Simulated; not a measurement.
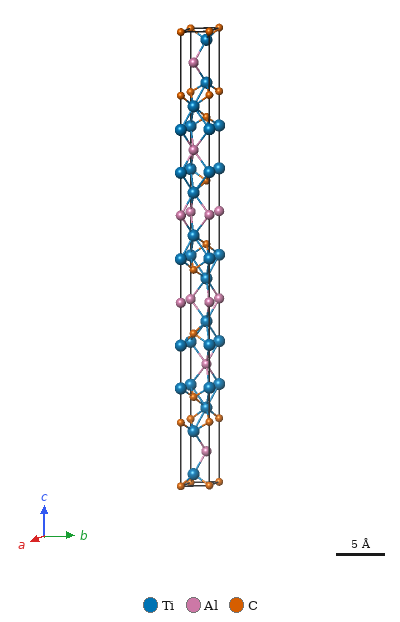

Figure 1. The structure as given in the input (ball-and-stick view of the cell 3 times as large as that of the calculation, set on its symmetry axes, seen slightly off an axis).

**Run report: Ti₅Al₂C₃, geometry relaxation (part 1 of 2)**

- system: Ti₅Al₂C₃ (R-3m, 10 atoms in the cell)
- method: DFT PBE, scalar-relativistic, plane waves, PAW, no spin polarisation

The structure derives from a Materials Project entry. It belongs to a series of runs on one base structure; here: equal strain along all axes, cell held, atoms relaxed: -1.0 %.

**Log**
```
Warning: output.stress: scf.convergence.dr2_threshold = 6.4e-8 eV (the default of a walk held to its f_tol) is looser than the 1e-9 eV advised for a printed stress (1e-10 eV for each atom of the cell: 10). What an SCF threshold leaves in a stress goes as its square root, and in the free energy as the threshold itself, and one threshold admits the most on a small cell: of the crystals measured, under no hybrid functional and no lock of the moments, on runs that ended without the residual-converged pass, on stresses that held no estimate of that error, the worst erred by over 100 MPa in a component at 1e-7 eV an atom and by under 5 at 1e-10. Every solve of this run answers to scf.convergence.dr2_threshold, and the tensor of one is reported: a single SCF on the reported geometry and on this run's grids (its basis.xc_grid and basis.ecutrho_ratio typed), with scf.convergence.dr2_threshold at 1e-9 eV or tighter, prints it and tightens no other solve. Else set scf.convergence.dr2_threshold to 1e-9 eV or tighter. The threshold is an SCF's pass mark: one that does not reach it within its budget of iterations ends unconverged, or closes short of it on a stop that the run arms, and scf.convergence.dr2_threshold's page says what that costs each kind of run
basis.fft_grid_basis auto: the FFT boxes are laid along the combinations [[1, 0, -1], [0, 1, -1], [0, 0, 1]] of the cell's own vectors, 3.043, 3.043 and 16.138 Å long. The dense box has 24×24×108 points. Along the cell's own vectors, as sized, it would have 108×108×108, 20.25 times as many. Of the 12 symmetry operations that the crystal satisfies within crystal.symmetry.tolerance (time reversal apart; of a slab, those that keep its plane) the dense box along the cell's own vectors carries 12, and the one as laid loses 8 of those. basis.fft_grid_basis: typed keeps the cell's own vectors: state it where this run's energies or levels are differenced outside the engine with another run's, or held beside a run that keeps those vectors.
Engine: dft, x86_64-unknown-linux-gnu
Pseudopotentials: kind: paw
Pseudopotential: Ti, paw, valence charge 12, recommended cutoff 420 eV (normal), Ti.paw
Pseudopotential: Al, paw, valence charge 3, recommended cutoff 420 eV (normal), Al.paw
Pseudopotential: C, paw, valence charge 4, recommended cutoff 420 eV (normal), C.paw
Functional definition: PBE
  parameter kappa = 0.804
  parameter beta = 0.06672455060314922
  exchange = pbe_x(kappa = kappa, mu = beta*pi^2/3)
  correlation = pbe_c(beta = beta)
Crystal: 10 atoms, lattice volume = 128.661 Å³
Basis set: ecut = 420 eV, 2495 PW (Γ), FFT grids on a1−a3, a2−a3, a3, exchange–correlation on 48×48×216 points (8 copies of the dense FFT grid, shifted against one another)
Bands: 49, of which v1, the nominal top of the filled ones, is band 39 counted from 1 (38 counted from 0)
Symmetry: 12 space group operations
Space group: R-3m (ITA 166), of the structure as read, at distance tolerance 5.0e-5 Å
k-points: 189 of 1728
Non-local potential: Ti, projectors of the file, l = 0: 3, l = 1: 2, l = 2: 3, l = 3: 1
Non-local potential: Al, projectors of the file, l = 0: 2, l = 1: 2, l = 2: 1
Non-local potential: C, projectors of the file, l = 0: 2, l = 1: 2, l = 2: 1
PAW form: soft (Blöchl's): semilocal exchange-correlation on the pseudo side does not see the compensation charge
PAW one-centre angular grid: Ti, 590 points (default); XC on 64 Gauss nodes
PAW one-centre angular grid: Al, 110 points (default); XC on 64 Gauss nodes
PAW one-centre angular grid: C, 110 points (default); XC on 64 Gauss nodes
Initial density: superposition of atomic densities (neutral atoms: chi_scale 0, normalization atom), corrected by the library's trained network
Initial wavefunctions: pseudopotential atomic-orbital guess
Functional: x = pbe(κ = 0.804, μ = 0.2195149727645171), c = pbe(β = 0.06672455060314922)
SCF iter   1: F=—  HF=-14333.649385 eV  |F-HF|=—  |Δ(HF+E_count)|=         —  Δρ=3.68e-3  dr2=4.01e-2  ethr=1.77e-3  ⟨swp⟩=5.1  Hψ=36775  notcnv=0  defer=19
preconditioner: auto → Kerker (q_TF=auto, 2.510 Å⁻¹)  [metal: Δε(μ)=0.005 eV  Ē_g=5.794 eV  σ=0.100 eV  W_gap=0.03  n_scr=36 (ndim 8)  ℏωp=20.2 eV  f_vac=0.000  D(μ)=3.84/eV (n_scr^D=10)]
SCF iter   2: F=—  HF=-14333.645153 eV  |F-HF|=—  |Δ(HF+E_count)|=   4.23e-3  Δρ=1.58e-3  dr2=1.47e-2  ethr=5.14e-5  ⟨swp⟩=1.9  Hψ=11258  notcnv=0  defer=19
SCF iter   3: F=—  HF=-14333.644171 eV  |F-HF|=—  |Δ(HF+E_count)|=   9.81e-4  Δρ=5.16e-4  dr2=3.29e-3  ethr=1.88e-5  ⟨swp⟩=1.7  Hψ=8797  notcnv=0  defer=19
SCF iter   4: F=—  HF=-14333.643966 eV  |F-HF|=—  |Δ(HF+E_count)|=   2.05e-4  Δρ=2.06e-4  dr2=4.94e-4  ethr=4.22e-6  ⟨swp⟩=1.7  Hψ=8996  notcnv=0  defer=19
SCF iter   5: F=—  HF=-14333.643892 eV  |F-HF|=—  |Δ(HF+E_count)|=   7.39e-5  Δρ=7.35e-5  dr2=4.15e-5  ethr=6.34e-7  ⟨swp⟩=2.1  Hψ=10050  notcnv=0  defer=19
SCF iter   6: F=—  HF=-14333.643891 eV  |F-HF|=—  |Δ(HF+E_count)|=   1.22e-6  Δρ=2.41e-5  dr2=2.20e-6  ethr=5.32e-8  ⟨swp⟩=1.8  Hψ=10016  notcnv=0  defer=19
SCF iter   7: F=-14333.643891 eV  HF=-14333.643891 eV  |F-HF|=3.75e-7  |Δ(HF+E_count)|=   1.60e-7  Δρ=7.89e-6  dr2=4.08e-7  ethr=2.05e-9  ⟨swp⟩=9.5  Hψ=35245  notcnv=0
SCF 1 converged in 7 iterations: F = -14333.643891 eV  dr2 = 4.08e-7
  greatest PAW one-centre occupation: 0.999 electrons in one spin orbital (limit 2), on the Ti atom at site 0 (counted from 0), in its partial waves of l = 0
relax step   1: F+E_penalty+E_count = -14333.64389058 eV  Δ(F+E_penalty+E_count) = +0.000e0 eV  max|allowed force component| = 3.100e-1 eV/Å  Δτ_max = 0.0000 Å  (7 SCF iters, dr2 threshold 1.60e-6 eV, accepted)
Initial density: handed on by an earlier stage of this run
Initial wavefunctions: those handed on with the density
iter 1 solved again at ethr=1.63e-4 eV; its pass at ethr=3.10e-3 eV (dr2=1.27e-1 eV) is discarded
SCF iter   1: F=—  HF=-14333.663771 eV  |F-HF|=—  |Δ(HF+E_count)|=         —  Δρ=3.85e-3  dr2=1.23e-1  ethr=1.63e-4  ⟨swp⟩=1.1  Hψ=24265  notcnv=0  defer=662
preconditioner: auto → Kerker (q_TF=auto, 2.510 Å⁻¹)  [metal: Δε(μ)=0.005 eV  Ē_g=5.736 eV  σ=0.100 eV  W_gap=0.03  n_scr=36 (ndim 8)  ℏωp=20.2 eV  f_vac=0.000  D(μ)=3.94/eV (n_scr^D=12)]
SCF iter   2: F=—  HF=-14333.656864 eV  |F-HF|=—  |Δ(HF+E_count)|=   6.91e-3  Δρ=1.99e-3  dr2=5.19e-2  ethr=1.58e-4  ⟨swp⟩=1.0  Hψ=8541  notcnv=0  defer=662
SCF iter   3: F=—  HF=-14333.652672 eV  |F-HF|=—  |Δ(HF+E_count)|=   4.19e-3  Δρ=4.58e-4  dr2=3.39e-3  ethr=6.65e-5  ⟨swp⟩=1.9  Hψ=9213  notcnv=0  defer=662
SCF iter   4: F=—  HF=-14333.652495 eV  |F-HF|=—  |Δ(HF+E_count)|=   1.76e-4  Δρ=2.19e-4  dr2=3.16e-4  ethr=4.35e-6  ⟨swp⟩=2.0  Hψ=10157  notcnv=0  defer=651
SCF iter   5: F=—  HF=-14333.652474 eV  |F-HF|=—  |Δ(HF+E_count)|=   2.13e-5  Δρ=6.96e-5  dr2=4.11e-5  ethr=4.05e-7  ⟨swp⟩=2.0  Hψ=10681  notcnv=0  defer=649
SCF iter   6: F=-14333.652469 eV  HF=-14333.652472 eV  |F-HF|=3.27e-6  |Δ(HF+E_count)|=   1.46e-6  Δρ=2.36e-5  dr2=3.54e-6  ethr=7.70e-9  ⟨swp⟩=9.9  Hψ=39390  notcnv=0
SCF 2 converged in 6 iterations: F = -14333.652469 eV  dr2 = 3.54e-6
relax step   2: F+E_penalty+E_count = -14333.65246915 eV  Δ(F+E_penalty+E_count) = -8.579e-3 eV  max|allowed force component| = 8.950e-2 eV/Å  Δτ_max = 0.0273 Å  (6 SCF iters, dr2 threshold 6.01e-6 eV, accepted)
SCF iter   1: F=—  HF=-14333.653852 eV  |F-HF|=—  |Δ(HF+E_count)|=         —  Δρ=9.38e-4  dr2=6.17e-3  ethr=1.06e-4  ⟨swp⟩=1.3  Hψ=12414  notcnv=0
preconditioner: auto → Kerker (q_TF=auto, 2.510 Å⁻¹)  [metal: Δε(μ)=0.003 eV  Ē_g=5.760 eV  σ=0.100 eV  W_gap=0.02  n_scr=36 (ndim 8)  ℏωp=20.2 eV  f_vac=0.000  D(μ)=4.09/eV (n_scr^D=24)]
SCF iter   2: F=—  HF=-14333.653536 eV  |F-HF|=—  |Δ(HF+E_count)|=   3.17e-4  Δρ=4.53e-4  dr2=2.23e-3  ethr=7.91e-6  ⟨swp⟩=1.1  Hψ=10788  notcnv=0  defer=1
SCF iter   3: F=—  HF=-14333.653366 eV  |F-HF|=—  |Δ(HF+E_count)|=   1.69e-4  Δρ=1.71e-4  dr2=2.40e-4  ethr=2.86e-6  ⟨swp⟩=1.9  Hψ=9093  notcnv=0  defer=1
SCF iter   4: F=—  HF=-14333.653402 eV  |F-HF|=—  |Δ(HF+E_count)|=   3.51e-5  Δρ=5.42e-5  dr2=4.13e-5  ethr=3.07e-7  ⟨swp⟩=2.0  Hψ=10972  notcnv=0  defer=1
SCF iter   5: F=—  HF=-14333.653399 eV  |F-HF|=—  |Δ(HF+E_count)|=   2.95e-6  Δρ=2.00e-5  dr2=3.85e-6  ethr=5.29e-8  ⟨swp⟩=1.7  Hψ=8999  notcnv=0  defer=1
SCF iter   6: F=-14333.653398 eV  HF=-14333.653398 eV  |F-HF|=2.18e-7  |Δ(HF+E_count)|=   1.23e-7  Δρ=5.88e-6  dr2=2.37e-7  ethr=6.42e-10  ⟨swp⟩=7.3  Hψ=35370  notcnv=0
SCF 3 converged in 6 iterations: F = -14333.653398 eV  dr2 = 2.37e-7
relax step   3: F+E_penalty+E_count = -14333.65339822 eV  Δ(F+E_penalty+E_count) = -9.291e-4 eV  max|allowed force component| = 4.031e-2 eV/Å  Δτ_max = 0.0065 Å  (6 SCF iters, dr2 threshold 5.01e-7 eV, accepted)
SCF iter   1: F=—  HF=-14333.653468 eV  |F-HF|=—  |Δ(HF+E_count)|=         —  Δρ=1.84e-4  dr2=1.18e-4  ethr=7.14e-6  ⟨swp⟩=1.4  Hψ=12561  notcnv=0
preconditioner: auto → Kerker (q_TF=auto, 2.510 Å⁻¹)  [metal: Δε(μ)=0.002 eV  Ē_g=5.756 eV  σ=0.100 eV  W_gap=0.01  n_scr=36 (ndim 8)  ℏωp=20.2 eV  f_vac=0.000  D(μ)=4.09/eV (n_scr^D=18)]
SCF iter   2: F=—  HF=-14333.653502 eV  |F-HF|=—  |Δ(HF+E_count)|=   3.45e-5  Δρ=1.00e-4  dr2=4.21e-5  ethr=1.51e-7  ⟨swp⟩=1.9  Hψ=12220  notcnv=0
SCF iter   3: F=—  HF=-14333.653496 eV  |F-HF|=—  |Δ(HF+E_count)|=   6.65e-6  Δρ=1.65e-5  dr2=1.66e-6  ethr=5.39e-8  ⟨swp⟩=2.0  Hψ=12015  notcnv=0
SCF iter   4: F=—  HF=-14333.653495 eV  |F-HF|=—  |Δ(HF+E_count)|=   1.73e-7  Δρ=6.59e-6  dr2=1.75e-7  ethr=2.13e-9  ⟨swp⟩=1.8  Hψ=9209  notcnv=0
iter 5 did not close the SCF: its close was put off for the readings that it lacked (scf_convergence_deferred on its scf_iter line)
SCF iter   5: F=-14333.653495 eV  HF=-14333.653495 eV  |F-HF|=7.36e-9  |Δ(HF+E_count)|=   2.35e-8  Δρ=1.72e-6  dr2=9.05e-9  ethr=2.24e-10  ⟨swp⟩=2.0  Hψ=11513  notcnv=0
SCF iter   6: F=-14333.653495 eV  HF=-14333.653495 eV  |F-HF|=1.48e-9  |Δ(HF+E_count)|=   1.08e-9  Δρ=5.48e-7  dr2=1.65e-9  ethr=1.16e-11  ⟨swp⟩=4.8  Hψ=26748  notcnv=0
SCF 4 converged in 6 iterations: F = -14333.653495 eV  dr2 = 1.65e-9
relax step   4: F+E_penalty+E_count = -14333.65349541 eV  Δ(F+E_penalty+E_count) = -9.719e-5 eV  max|allowed force component| = 2.538e-3 eV/Å  Δτ_max = 0.0022 Å  (6 SCF iters, dr2 threshold 1.35e-7 eV, accepted)
iter 1 solved again at ethr=7.34e-12 eV; its pass at ethr=3.10e-3 eV (dr2=5.73e-9 eV) is discarded
SCF iter   1: F=—  HF=-14333.653447 eV  |F-HF|=—  |Δ(HF+E_count)|=         —  Δρ=2.18e-6  dr2=6.81e-9  ethr=7.34e-12  ⟨swp⟩=2.0  Hψ=25815  notcnv=0
preconditioner: auto → Kerker (q_TF=auto, 2.510 Å⁻¹)  [metal: Δε(μ)=0.002 eV  Ē_g=5.756 eV  σ=0.100 eV  W_gap=0.01  n_scr=36 (ndim 8)  ℏωp=20.2 eV  f_vac=0.000  D(μ)=4.08/eV (n_scr^D=18)]
iter 2 did not close the SCF: its close was put off for the readings that it lacked (scf_convergence_deferred on its scf_iter line)
SCF iter   2: F=-14333.653495 eV  HF=-14333.653495 eV  |F-HF|=9.86e-10  |Δ(HF+E_count)|=   4.84e-5  Δρ=8.85e-7  dr2=1.62e-9  ethr=7.34e-12  ⟨swp⟩=3.0  Hψ=18656  notcnv=0
iter 3 did not close the SCF: its close was put off for the readings that it lacked (scf_convergence_deferred on its scf_iter line)
SCF iter   3: F=-14333.653495 eV  HF=-14333.653495 eV  |F-HF|=6.29e-10  |Δ(HF+E_count)|=  5.46e-11  Δρ=6.10e-7  dr2=9.47e-10  ethr=2.07e-12  ⟨swp⟩=1.0  Hψ=8540  notcnv=0
iter 4 did not close the SCF: its close was put off for the readings that it lacked (scf_convergence_deferred on its scf_iter line)
SCF iter   4: F=-14333.653495 eV  HF=-14333.653495 eV  |F-HF|=1.20e-10  |Δ(HF+E_count)|=  1.46e-11  Δρ=1.42e-7  dr2=1.37e-10  ethr=1.21e-12  ⟨swp⟩=1.6  Hψ=9235  notcnv=0
iter 5 did not close the SCF: its close was put off for the readings that it lacked (scf_convergence_deferred on its scf_iter line)
SCF iter   5: F=-14333.653495 eV  HF=-14333.653495 eV  |F-HF|=1.82e-12  |Δ(HF+E_count)|=  1.64e-11  Δρ=1.28e-7  dr2=1.29e-11  ethr=1.00e-12  ⟨swp⟩=1.0  Hψ=8540  notcnv=0
SCF iter   6: F=-14333.653495 eV  HF=-14333.653495 eV  |F-HF|=1.82e-12  |Δ(HF+E_count)|=  3.64e-12  Δρ=5.74e-8  dr2=3.64e-12  ethr=1.00e-12  ⟨swp⟩=1.0  Hψ=18557  notcnv=0
SCF 5 converged in 6 iterations: F = -14333.653495 eV  dr2 = 3.64e-12
relax step   5: F+E_penalty+E_count = -14333.65349541 eV  Δ(F+E_penalty+E_count) = -1.332e-9 eV  max|allowed force component| = 2.548e-3 eV/Å  Δτ_max = 0.0000 Å  (6 SCF iters, accepted)
```

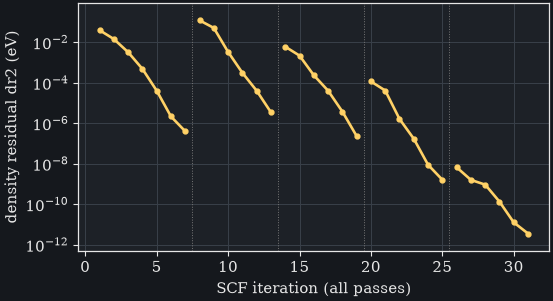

Figure 2. Convergence of the self-consistent field: density residual dr2 against the SCF iteration. The dotted lines part the SCF passes of the relaxation: geometry steps, rejected trials and re-solves on a re-selected basis. The 5 passes take 6 to 7 iterations each, 31 in all.

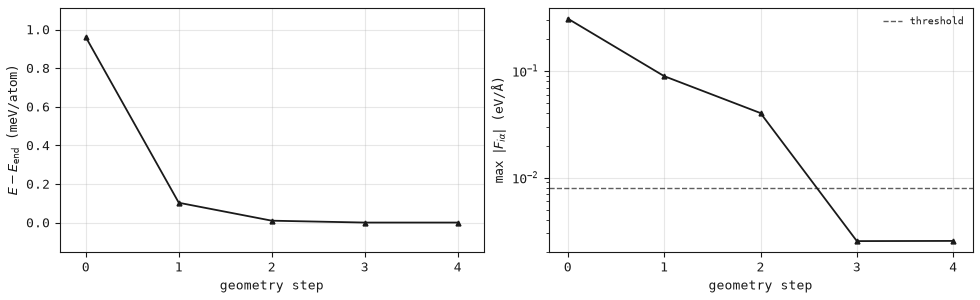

Figure 3. Progress of the relaxation, step by step (the first geometry is step 0 here and step 1 in the log).

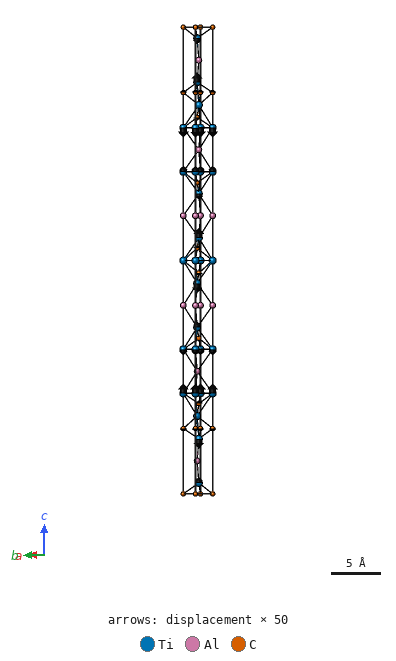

Figure 4. The starting structure with the displacements as black arrows, magnified 50 times (ball-and-stick view of the cell 3 times as large as that of the calculation, set on its symmetry axes, seen at an oblique angle). The largest moves, 0.021 Å, are those of Ti2 and Ti5. By element the largest moves are Ti 0.021 Å, C 0.006 Å, Al 0.003 Å. The lattice vectors keep their values. Distances before and after: Ti3–Ti4 2.867 → 2.887 Å, Ti1–Ti2 2.930 → 2.946 Å, Ti2–Al7 2.879 → 2.865 Å, Ti3–Al7 2.865 → 2.853 Å. The space group stays R-3m (No. 166). Over 4 geometry steps the energy falls by 1.0 meV per atom. The largest force component goes from 0.31 to 0.0025 eV/Å. (Atoms are counted from 1 in the order of the input.)

Time and hardware: the PBE relaxation behind this (10 atoms in its input) took 47 s of wall time on 2 threads of AMD EPYC 9R45 (Zen 5), with a peak memory of 1.1 GiB. Launch command: `dft run input.yaml --threads 2 --pin off --max-ram 5120MiB --backend cpu --events-out ev --progress --plain --runs-dir out`. The host was shared with other jobs. The program was a development build.
